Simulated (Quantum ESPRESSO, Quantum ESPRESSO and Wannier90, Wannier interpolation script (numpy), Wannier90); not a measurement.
# MnAu: anomalous Hall and Nernst conductivities from Wannier functions

Aim: the intrinsic anomalous Hall and Nernst conductivities of MnAu, and how far they are converged.

Main program and level: Quantum ESPRESSO and Wannier90; PBE, plane waves, spinors with spin–orbit coupling; Wannier interpolation.

## (1) The starting structure

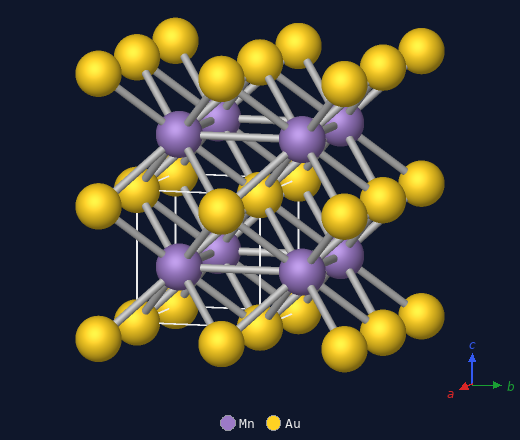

The cell as given, slightly off an axis (manganese light purple, gold yellow). 2×2×2 cells are drawn. Some periodic images of atoms are drawn too.

The cell is taken from the Materials Project. The cell comes from a database of computed structures and need not be a phase that has been made.

## (2) SCF on spinors

Anomalous and spin Hall currents need spin–orbit coupling here, so the states are spinors from the start. The run fixes the density and the energy scale for the windows of the Wannier step. With the coupling on, the direction of the moments lowers the symmetry and decides which components may be finite.

Starting order: parallel moments, majority spin along (1.00, 0.00, 0.00).

Contents of scf.in:

```
&control
  calculation = 'scf', prefix = 'w', outdir = './tmp', pseudo_dir = './pseudo'
/
&system
  ibrav = 0, nat = 2, ntyp = 2
  ecutwfc = 82
  occupations = 'smearing', smearing = 'fd', degauss = 0.003675
  nbnd = 55
  noncolin = .true., lspinorb = .true.
  starting_magnetization(1) = 0.350, angle1(1) = 90.0000, angle2(1) = 0.0000
/
&electrons
  conv_thr = 1e-09, mixing_beta = 0.4, mixing_mode = 'plain', electron_maxstep = 100
/
CELL_PARAMETERS angstrom
 3.18872500 0.00000000 0.00000000
 0.00000000 3.18872500 0.00000000
 0.00000000 0.00000000 3.30986300
ATOMIC_SPECIES
 Mn 1.0 Mn.upf
 Au 1.0 Au.upf
ATOMIC_POSITIONS crystal
 Mn 0.50000000 0.50000000 0.50000000
 Au 0.00000000 0.00000000 0.00000000
K_POINTS automatic
 7 7 6 0 0 0
```

The run is started by

```console
OMP_NUM_THREADS=1 mpirun -n 4 pw.x -nk 4 -in scf.in > scf.out
```

The log of the run:

```text
[excerpt: banner, timings and solver notes left out]
Program PWSCF v.7.5 starts
     bravais-lattice index     =            0
     lattice parameter (alat)  =       6.0258  a.u.
     unit-cell volume          =     227.1124 (a.u.)^3
     number of atoms/cell      =            2
     number of atomic types    =            2
     number of electrons       =        34.00
     number of Kohn-Sham states=           55
     kinetic-energy cutoff     =      82.0000  Ry
     charge density cutoff     =     328.0000  Ry
     scf convergence threshold =      1.0E-09
     mixing beta               =       0.4000
     number of iterations used =            8  plain     mixing
     Exchange-correlation= PBE
                           (   1   4   3   4   0   0   0)
     Noncollinear calculation with spin-orbit
     celldm(1)=   6.025817  celldm(2)=   0.000000  celldm(3)=   0.000000
     celldm(4)=   0.000000  celldm(5)=   0.000000  celldm(6)=   0.000000
     crystal axes: (cart. coord. in units of alat)
               a(1) = (   1.000000   0.000000   0.000000 )
               a(2) = (   0.000000   1.000000   0.000000 )
               a(3) = (   0.000000   0.000000   1.037989 )
     reciprocal axes: (cart. coord. in units 2 pi/alat)
               b(1) = (  1.000000  0.000000  0.000000 )
               b(2) = (  0.000000  1.000000  0.000000 )
               b(3) = (  0.000000  0.000000  0.963401 )
     PseudoPot. # 1 for Mn read from file:
     ./pseudo/Mn.upf
     Pseudo is Norm-conserving + core correction, Zval = 15.0
     Generated using ONCVPSP code by D. R. Hamann
     PseudoPot. # 2 for Au read from file:
     ./pseudo/Au.upf
     Pseudo is Norm-conserving + core correction, Zval = 19.0
     Generated using ONCVPSP code by D. R. Hamann
     atomic species   valence    mass     pseudopotential
     Mn               15.00     1.00000     Mn( 1.00)
     Au               19.00     1.00000     Au( 1.00)
      8 Sym. Ops., with inversion, found
   Cartesian axes
     site n.     atom                  positions (alat units)
         1        Mn     tau(   1) = (   0.5000000   0.5000000   0.5189947  )
         2        Au     tau(   2) = (   0.0000000   0.0000000   0.0000000  )
     number of k points=    64  Fermi-Dirac smearing, width (Ry)=  0.0037
                       cart. coord. in units 2pi/alat
        k(    1) = (   0.0000000   0.0000000   0.0000000), wk =   0.0034014
        k(    2) = (   0.0000000   0.0000000   0.1605668), wk =   0.0068027
[... cut ...]
    12.7346  13.0479  13.5789  14.2619  14.4424  14.5736  14.7833  15.1389
    16.1452  16.3483  17.5072  17.9167  18.3422  18.9391  19.1002  20.1591
    22.3912  23.3600  24.9145  25.3638  25.9807  26.2418  27.4254  28.2122
    30.5615  31.2547  31.9100  32.2870  35.5076  36.1268  36.3341
          k = 0.4286 0.2857-0.3211 (  2846 PWs)   bands (ev):
   -88.7513 -88.6633 -64.2933 -60.2971 -52.3914 -52.3603 -35.8947 -35.8719
   -35.8359 -35.7936 -33.6765 -33.2868 -32.7637 -29.2787 -28.8798 -28.5242
    10.8523  11.0474  11.2230  11.2464  12.0317  12.1239  12.3576  12.7648
    12.8393  13.2682  13.4746  14.3913  14.4856  14.5672  14.7673  14.9847
    16.4791  17.0485  17.3649  18.7404  19.1303  19.3433  19.9151  21.0326
    21.6430  22.4089  23.6771  23.9898  24.6009  25.1530  26.0069  26.9145
    28.1603  28.8637  30.0549  30.6622  37.5692  37.9221  38.6567
          k = 0.4286 0.2857 0.4817 (  2852 PWs)   bands (ev):
   -88.7512 -88.6632 -64.2931 -60.2968 -52.3919 -52.3609 -35.8982 -35.8728
   -35.8363 -35.7967 -33.6783 -33.2867 -32.7658 -29.2809 -28.8794 -28.5266
    10.7937  10.9797  11.1684  11.1932  12.0027  12.0513  12.2828  12.9071
    13.4926  13.6755  14.0066  14.1588  14.4521  14.8198  14.9430  15.2567
    16.0021  16.6134  18.6106  18.8946  19.2834  19.3001  20.5561  20.6743
    21.0376  21.6772  22.3416  23.6489  25.1413  25.6075  25.7369  26.7639
    27.4901  27.8930  28.3377  28.5915  39.4264  39.6326  39.7409
     the Fermi energy is    17.1031 ev
!    total energy              =    -513.22715209 Ry
     estimated scf accuracy    <          2.2E-10 Ry
     smearing contrib. (-TS)   =      -0.00067212 Ry
     internal energy E=F+TS    =    -513.22647998 Ry
     The total energy is F=E-TS. E is the sum of the following terms:
     one-electron contribution =    -189.83371675 Ry
     hartree contribution      =     111.37211504 Ry
     xc contribution           =     -87.34077824 Ry
     ewald contribution        =    -347.42410003 Ry
     total magnetization       =     4.17    -0.00    -0.00 Bohr mag/cell
     absolute magnetization    =     4.34 Bohr mag/cell
     convergence has been achieved in  11 iterations
     XML data file, charge density, pseudopotentials, collected wavefunctions
     Called by init_run:
     Called by electrons:
     Called by c_bands:
     Called by *egterg:
     Called by h_psi:
                                        0.00s GPU  (     679 calls)
     General routines
     Parallel routines
=------------------------------------------------------------------------------=
   JOB DONE.
=------------------------------------------------------------------------------=
=------------------------------------------------------------------------------=
   JOB DONE.
=------------------------------------------------------------------------------=
```

Elapsed: 83 s, on 4 MPI ranks of Intel Xeon Platinum 8375C at 2.90GHz (Ice Lake), shared host.

Numbers from this step:

```
Fermi energy           : 17.10 eV
magnetization          : 4.17, 0, 0 μB
absolute magnetization : 4.34 μB
```

Spin moment in the sphere by atom:

```csv
atom,x (μB),y (μB),z (μB),size
Mn1,4.00,0.00,0.00,4.00
Au2,0.09,0.00,0.00,0.09
```

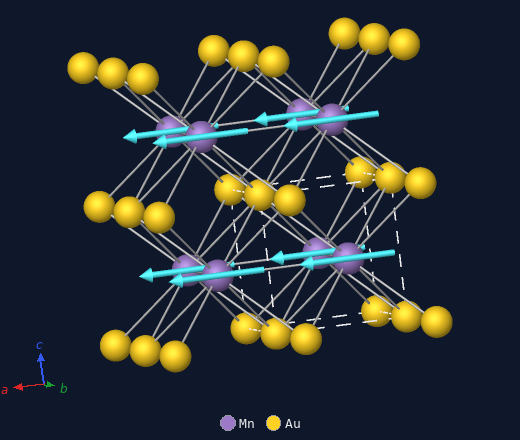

Spin moment in the sphere as arrows, the longest 4.00 μB. 2×2×2 cells are drawn. Some periodic images of atoms are drawn too.

The run ends ferromagnetic, in the typed pattern.

## (3) Reference path

A path that lies mostly off the mesh serves as the test of the interpolation.

Contents of bands.in:

```
&control
  calculation = 'bands', prefix = 'w', outdir = './tmp', pseudo_dir = './pseudo', verbosity = 'low'
/
&system
  ibrav = 0, nat = 2, ntyp = 2
  ecutwfc = 82
  occupations = 'smearing', smearing = 'fd', degauss = 0.003675
  nbnd = 55
  noncolin = .true., lspinorb = .true.
  starting_magnetization(1) = 0.350, angle1(1) = 90.0000, angle2(1) = 0.0000
/
&electrons
  conv_thr = 1e-09, mixing_beta = 0.4, mixing_mode = 'plain', electron_maxstep = 100, diago_full_acc = .true.
/
CELL_PARAMETERS angstrom
 3.18872500 0.00000000 0.00000000
 0.00000000 3.18872500 0.00000000
 0.00000000 0.00000000 3.30986300
ATOMIC_SPECIES
 Mn 1.0 Mn.upf
 Au 1.0 Au.upf
ATOMIC_POSITIONS crystal
 Mn 0.50000000 0.50000000 0.50000000
 Au 0.00000000 0.00000000 0.00000000
K_POINTS crystal_b
6
 0.00000000 0.00000000 0.00000000 10
 0.00000000 0.50000000 0.00000000 10
 0.50000000 0.50000000 0.00000000 10
 0.00000000 0.00000000 0.00000000 10
 0.00000000 0.00000000 0.50000000 10
 0.00000000 0.50000000 0.50000000 10
```

The run is started by

```console
OMP_NUM_THREADS=1 mpirun -n 4 pw.x -nk 4 -in bands.in > bands.out
```

The log of the run:

```text
[excerpt: banner, timings and solver notes left out]
[banner, memory and clock lines left out]
     bravais-lattice index     =            0
     lattice parameter (alat)  =       6.0258  a.u.
     unit-cell volume          =     227.1124 (a.u.)^3
     number of atoms/cell      =            2
     number of atomic types    =            2
     number of electrons       =        34.00
     number of Kohn-Sham states=           55
     kinetic-energy cutoff     =      82.0000  Ry
     charge density cutoff     =     328.0000  Ry
     Exchange-correlation= PBE
[...]
-88.7518 -88.6638 -64.2941 -60.2981 -52.3900 -52.3589 -35.9143 -35.8451
   -35.8110 -35.8098 -33.6793 -33.2643 -32.7712 -29.2852 -28.8504 -28.5342
    10.3358  10.6202  10.6756  10.8700  11.9495  12.1505  12.1568  12.6194
    14.0054  14.0862  14.3163  14.6620  14.9463  15.2934  15.7430  15.7592
    15.8628  16.0355  16.4048  16.7559  18.3026  18.9733  19.0720  19.3140
    19.3403  21.4819  21.8724  23.3224  29.6272  29.9360  30.1412  30.2762
    30.4028  31.5594  31.9405  31.9723  36.4217  36.5316  36.8879
     XML data file, pseudopotentials, collected wavefunctions
                                        0.00s GPU  (     485 calls)
                                        0.00s GPU  (     485 calls)
```

Wall time 28 s (4 MPI ranks); 1.8 min of CPU time.

## (4) States on the Wannier mesh

This interface needs every point of a uniform mesh, without symmetry, and many empty states for the outer window.

Contents of nscf.in:

```
&control
  calculation = 'nscf', prefix = 'w', outdir = './tmp', pseudo_dir = './pseudo', verbosity = 'low'
/
&system
  ibrav = 0, nat = 2, ntyp = 2
  ecutwfc = 82
  occupations = 'smearing', smearing = 'fd', degauss = 0.003675
  nbnd = 90
  noncolin = .true., lspinorb = .true.
  starting_magnetization(1) = 0.350, angle1(1) = 90.0000, angle2(1) = 0.0000
  nosym = .true., noinv = .true.
/
&electrons
  conv_thr = 1e-09, mixing_beta = 0.4, mixing_mode = 'plain', electron_maxstep = 100, diago_full_acc = .true.
/
CELL_PARAMETERS angstrom
 3.18872500 0.00000000 0.00000000
 0.00000000 3.18872500 0.00000000
 0.00000000 0.00000000 3.30986300
ATOMIC_SPECIES
 Mn 1.0 Mn.upf
 Au 1.0 Au.upf
ATOMIC_POSITIONS crystal
 Mn 0.50000000 0.50000000 0.50000000
 Au 0.00000000 0.00000000 0.00000000
K_POINTS crystal
64
 0.0000000000 0.0000000000 0.0000000000 0.01562500
 0.0000000000 0.0000000000 0.2500000000 0.01562500
 0.0000000000 0.0000000000 0.5000000000 0.01562500
 ... (the rest of the uniform mesh)
```

The run is started by

```console
OMP_NUM_THREADS=1 mpirun -n 4 pw.x -nk 4 -in nscf.in > nscf.out
```

The log of the run:

```text
[excerpt: banner, timings and solver notes left out]
[banner, memory and clock lines left out]
     bravais-lattice index     =            0
     lattice parameter (alat)  =       6.0258  a.u.
     unit-cell volume          =     227.1124 (a.u.)^3
     number of atoms/cell      =            2
     number of atomic types    =            2
     number of electrons       =        34.00
     number of Kohn-Sham states=           90
     kinetic-energy cutoff     =      82.0000  Ry
     charge density cutoff     =     328.0000  Ry
[...]
37.1470  37.2142  39.8587  40.6694  42.1716  42.3147  42.8563  42.9969
    43.1103  43.3304  43.8634  44.1773  44.8547  45.2911  46.1015  46.7282
    49.2498  49.2984  49.7181  49.7518  53.2863  53.5084  53.9647  54.2978
    55.4106  55.6678  55.9674  56.2896  56.3811  57.0712  57.4141  57.7753
    57.9084  58.3304
     the Fermi energy is    17.2603 ev
     (compare with:    17.1031 eV, computed in scf)
     XML data file, pseudopotentials, collected wavefunctions
                                        0.00s GPU  (     584 calls)
                                        0.00s GPU  (     584 calls)
```

Elapsed: 66 s, on 4 MPI ranks; 4.4 min of CPU time.

## (5) Overlaps, projections and spin matrices

Overlaps between neighbouring points give spreads and the position operator; the spin matrices serve the spin current.

Contents of pw2wan.in:

```
&inputpp
  outdir = './tmp', prefix = 'w', seedname = 'w'
  write_mmn = .true., write_amn = .true., write_spn = .true., spn_formatted = .true.
/
```

The run is started by

```console
OMP_NUM_THREADS=1 mpirun -n 4 pw2wannier90.x -in pw2wan.in > pw2wannier90.out
```

The log of the run:

```text
[excerpt: banner, timings and solver notes left out]
[banner, memory and clock lines left out]
     Reading nscf_save data
     ./tmp/w.save/
     IMPORTANT: XC functional enforced from input :
     Exchange-correlation= PBE
                           (   1   4   3   4   0   0   0)
     Any further DFT definition will be discarded
     Please, verify this is what you really want
     Reading collected, re-writing distributed wavefunctions
      Spin CASE ( non-collinear )
  Wannier mode is: standalone
  -----------------
  *** Reading nnkp
  -----------------
[...]
0.500000    0.500000    0.518995  1  1  1    1.000000
[... cut ...]
  *** Compute  A projections
  Number of local k points =       64
  AMN calculated
  ---------------
  *** Compute  M
  ---------------
  Number of local k points =       64
  MMN calculated
  ------------------
  *** Compute  Spin
  ------------------
  Number of local k points =       64
  SPIN calculated
  *** Orbital terms are not computed
  *** SHC terms are not computed
  ----------------
  *** Write bands
  ----------------
  *** Plot info is not printed
  *** Parity info is not printed
  ------------
  *** Stop pp
  ------------
     Internal routines:
     Internal routines:
```

It took 19 s on 4 MPI ranks.

## (6) Wannier90

The subspace is chosen for smoothness across the zone with the frozen states kept; with no localisation steps the functions are the projections of the trial orbitals on that subspace.

Contents of w.win:

```
num_wann = 36
num_bands = 74
exclude_bands = 1-16
dis_win_max = 55.31
dis_froz_max = 20.1
dis_num_iter = 100
dis_conv_tol = 1e-7
dis_mix_ratio = 0.8
num_iter = 0
conv_tol = 1e-6
conv_window = 4
num_print_cycles = 50
guiding_centres = true
spinors = true
spn_formatted = true
write_u_matrices = true
begin projections
f=0.500000,0.500000,0.500000:s;p;d
f=0.000000,0.000000,0.000000:s;p;d
end projections
begin unit_cell_cart
ang
 3.18872500 0.00000000 0.00000000
 0.00000000 3.18872500 0.00000000
 0.00000000 0.00000000 3.30986300
end unit_cell_cart
begin atoms_frac
Mn 0.50000000 0.50000000 0.50000000
Au 0.00000000 0.00000000 0.00000000
end atoms_frac
mp_grid = 4 4 4
begin kpoints
 0.0000000000 0.0000000000 0.0000000000
 0.0000000000 0.0000000000 0.2500000000
 0.0000000000 0.0000000000 0.5000000000
 ... (the rest of the uniform mesh)
end kpoints
```

The run is started by

```console
OMP_NUM_THREADS=1 mpirun -n 4 wannier90.x w > wannier90.out
```

The log of the run:

```text
[excerpt: banners, tables of k-points and intermediate centres left out]
                                    SYSTEM
                                    ------
                              Lattice Vectors (Ang)
                    a_1     3.188725   0.000000   0.000000
                    a_2     0.000000   3.188725   0.000000
                    a_3     0.000000   0.000000   3.309863
                   Unit Cell Volume:      33.65458  (Ang^3)
                        Reciprocal-Space Vectors (Ang^-1)
                    b_1     1.970438   0.000000   0.000000
                    b_2     0.000000   1.970438   0.000000
                    b_3     0.000000   0.000000   1.898322
 *----------------------------------------------------------------------------*
 |   Site       Fractional Coordinate          Cartesian Coordinate (Ang)     |
 +----------------------------------------------------------------------------+
 | mn   1   0.50000   0.50000   0.50000   |    1.59436   1.59436   1.65493    |
 | au   1   0.00000   0.00000   0.00000   |    0.00000   0.00000   0.00000    |
 *----------------------------------------------------------------------------*
                                ------------
                                K-POINT GRID
                                ------------
             Grid size =  4 x  4 x  4      Total points =   64
 *---------------------------------- MAIN ------------------------------------*
 |  Number of Wannier Functions               :                36             |
 |  Number of Objective Wannier Functions     :                36             |
 |  Number of input Bloch states              :                74             |
[... cut ...]
  WF centre and spread    4  (  1.594363,  1.594363,  1.654932 )     1.89267185
  WF centre and spread    5  (  1.594362,  1.594363,  1.654931 )     1.85240403
  WF centre and spread    6  (  1.594363,  1.594362,  1.654931 )     1.85240403
  WF centre and spread    7  (  1.594363,  1.594362,  1.654931 )     1.85246174
  WF centre and spread    8  (  1.594362,  1.594362,  1.654932 )     1.85246174
  WF centre and spread    9  (  1.594362,  1.594362,  1.654932 )     0.62601863
  WF centre and spread   10  (  1.594362,  1.594362,  1.654932 )     0.62601863
  WF centre and spread   11  (  1.594363,  1.594363,  1.654932 )     0.59654683
  WF centre and spread   12  (  1.594363,  1.594362,  1.654932 )     0.59654683
  WF centre and spread   13  (  1.594363,  1.594363,  1.654931 )     0.59636835
  WF centre and spread   14  (  1.594363,  1.594363,  1.654932 )     0.59636835
  WF centre and spread   15  (  1.594363,  1.594362,  1.654932 )     0.62209388
  WF centre and spread   16  (  1.594363,  1.594362,  1.654932 )     0.62209388
  WF centre and spread   17  (  1.594362,  1.594363,  1.654931 )     0.59698415
  WF centre and spread   18  (  1.594362,  1.594363,  1.654932 )     0.59698415
  WF centre and spread   19  (  0.000000, -0.000000,  0.000000 )     1.84579546
  WF centre and spread   20  (  0.000000,  0.000000,  0.000000 )     1.84579546
  WF centre and spread   21  (  0.000000,  0.000000, -0.000000 )     1.97127751
  WF centre and spread   22  ( -0.000000,  0.000000, -0.000000 )     1.97127751
  WF centre and spread   23  ( -0.000000,  0.000000, -0.000000 )     1.93417060
  WF centre and spread   24  (  0.000000, -0.000000,  0.000000 )     1.93417060
  WF centre and spread   25  (  0.000000,  0.000000, -0.000000 )     1.93391088
  WF centre and spread   26  (  0.000000,  0.000000,  0.000000 )     1.93391088
  WF centre and spread   27  ( -0.000000, -0.000000,  0.000000 )     0.80020280
  WF centre and spread   28  ( -0.000000, -0.000000,  0.000000 )     0.80020280
  WF centre and spread   29  ( -0.000000, -0.000000, -0.000000 )     0.77727886
  WF centre and spread   30  ( -0.000000, -0.000000, -0.000000 )     0.77727886
  WF centre and spread   31  ( -0.000000,  0.000000, -0.000000 )     0.77724703
  WF centre and spread   32  ( -0.000000, -0.000000, -0.000000 )     0.77724703
  WF centre and spread   33  (  0.000000,  0.000000,  0.000000 )     0.79393305
  WF centre and spread   34  (  0.000000, -0.000000, -0.000000 )     0.79393305
  WF centre and spread   35  (  0.000000, -0.000000, -0.000000 )     0.77786513
  WF centre and spread   36  (  0.000000, -0.000000,  0.000000 )     0.77786513
  Sum of centres and spreads ( 28.698525, 28.698525, 29.788767 )    44.15697980
         Spreads (Ang^2)       Omega I      =    25.379050535
        ================       Omega D      =     0.000256564
                               Omega OD     =    18.777672701
    Final Spread (Ang^2)       Omega Total  =    44.156979799
 Writing checkpoint file w.chk... done
 *---------------------------------------------------------------------------*
 |                               PLOTTING                                    |
 *---------------------------------------------------------------------------*
 *===========================================================================*
 *===========================================================================*
 All done: wannier90 exiting
```

Read from the output:

* gauge-invariant spread: 25.38 Å²
* diagonal spread: 2.57e-4 Å²
* off-diagonal spread: 18.78 Å²
* total spread: 44.16 Å²

(Continued in part 2 of 3.)

[Logs and program files are shortened in this print: banners, set-up blocks, solver, clock and traceback lines can be left out without a mark of their own.]

[Logs are printed without paths, hosts, clocks, repeated set-up lines and the standing remarks that a program may print on its own settings, such as how far it seeks lower states.]

[Hosts, paths, dates, database ids (printed as entryN), source tags and the programs' standing remarks are cut or masked in the printed files.]

[Where a cell is said to come from a database of computed structures, the database is the Materials Project.]

[Lattice constants of own cells that a recipe calls measured were typed without a cited source.]
